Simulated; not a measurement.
# GeH₂+ (doublet): trial inputs and their diagnosis

2 inputs are run for GeH₂+ (doublet) as typed; the log has to tell whether the result can be used and what must change.

Method: the settings change from run to run; program: unnamed code, Gaussian basis.

28 further runs of the same task are left out: 2 for a mislabelled method, 10 that didn't finish, 16 set aside as unsound or not needed.

## Step 1: What is computed

The geometry is a PBE0/def2-TZVP stationary point (not a proven minimum) of the parent state, kept for this charge and spin. No spin-orbit coupling is included. The filled d shell of Ge may be among the frozen orbitals whatever the setting's name suggests; the logs give the count.

3 atoms, charge 1, spin multiplicity 2.

Atoms are counted from 1 here; the program's logs count them from 0.

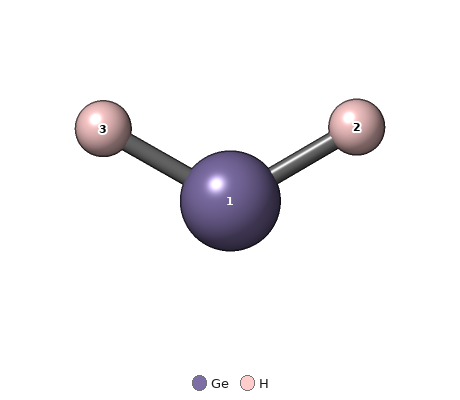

The geometry (germanium purple, hydrogen pink); atoms are numbered from 1 in the order of the file.

## Step 2: Input 1

in.yaml reads:

```yaml
crystal:
  periodic: [false, false, false]
  atoms:
    - {symbol: Ge, position_ang: [0.000000, -0.020787, 0.000000]}
    - {symbol: H, position_ang: [0.000000, 0.749032, -1.334401]}
    - {symbol: H, position_ang: [0.000000, 0.749032, 1.334401]}
basis:
  gaussian: {orbitals: def2-SVPD}
total_charge: 1
magnetization: {spin_polarized: false, initial_magnetization: 1}
correlation: {method: ccsdtqp, electrons: outside_noble_gas}
output: {forces: true}
```

Command:

```
> dft run in.yaml --threads 1 --pin off --events-out ev --progress --plain --max-ram 2393MiB
```

Log:

```text
Error: YAML parse error: error: line 11 column 23: unknown variant `ccsdtqp`, expected one of mp2, rpa, ccsd, ccsd_t, bccd, bccd_t, ccsdt, ccsdt_q, ccsdt_q_b, ccsdtq, fci, sc_nevpt2, fic_nevpt4_sd, fic_mrcisd_q, fic_mrcisd_q_relaxed
  --> <input>:11:23
   |
 9 | total_charge: 1
10 | magnetization: {spin_polarized: false, initial_magnetization: 1}
11 | correlation: {method: ccsdtqp, electrons: outside_noble_gas}
   |                       ^ unknown variant `ccsdtqp`, expected one of mp2, rpa, ccsd, ccsd_t, bccd, bccd_t, ccsdt, ccsdt_q, ccsdt_q_b, ccsdtq, fci, sc_nevpt2, fic_nevpt4_sd, fic_mrcisd_q, fic_mrcisd_q_relaxed
12 | output: {forces: true}
   |
```

Wall time 0.03 s (1 thread of Intel Xeon Platinum 8375C at 2.90GHz, shared host).

Diagnosis: The run was refused. The method's name isn't one that the program knows. To mend it, name one from the list in the message.

## Step 3: Input 2

in.yaml reads:

```yaml
crystal:
  periodic: [false, false, false]
  atoms:
    - {symbol: Ge, position_ang: [0.000000, -0.020787, 0.000000]}
    - {symbol: H, position_ang: [0.000000, 0.749032, -1.334401]}
    - {symbol: H, position_ang: [0.000000, 0.749032, 1.334401]}
basis:
  gaussian: {orbitals: 6-31G, point_charges: [{charge: 1.00, position_ang: [2.593, 0.627, -0.853]}]}
total_charge: 1
magnetization: {spin_polarized: false, initial_magnetization: 1}
correlation: {active_space: {ras: {orbitals: [2, 1, 16], electrons: 6, max_holes: 2, max_particles: 2}, fixed_orbitals: true}}
```

The command is unchanged.

Log:

```text
Functional definition: HF
  name "HF"
  cite "Fock, Z. Phys. 61, 126 (1930) doi:10.1007/BF01340294"
  parent pbe
  exchange = exact_x
  correlation = 0
314 factors; integrals over basis functions are off by at most 5.9e-4 eV
mean field evaluation 1: about -56480.8041 eV, gradient 6.6e0 eV
mean field evaluation 2: about -56480.8223 eV, gradient 6.6e0 eV
mean field evaluation 4: about -56481.1519 eV, gradient 6.4e-1 eV
mean field evaluation 8: about -56481.1555 eV, gradient 7.5e-2 eV
mean field evaluation 16: about -56481.0571 eV, gradient 1.2e0 eV
mean field -56481.15589965 eV, -2075.6441950096 hartree, gradient 3.9e-6 eV, S^2 0.750000; 2 other end points of the search recorded, 0 dependent functions left out
reference -56481.15589965 eV, -2075.6441950096 hartree; 17, 16 occupied and 16, 17 virtual orbitals, 314 factors
Error: 6 electrons in 19 orbitals form no window around the highest filled level of the reference
```

It took 0.3 s on 1 thread of Intel Xeon Platinum 8375C at 2.90GHz, shared host.

Diagnosis: The run stopped with an error. The electron count of the restricted space is wrong. To mend it, count the correlated electrons again.

## Step 4: Summary

```
input                level                ended                                                cause    time
    1  'ccsdtqp'/def2-SVPD              refused   the method's name isn't one that the program knows  0.03 s
    2           CISD/6-31G  stopped by an error  the electron count of the restricted space is wrong   0.3 s
```

1 refused, 1 stopped by an error.
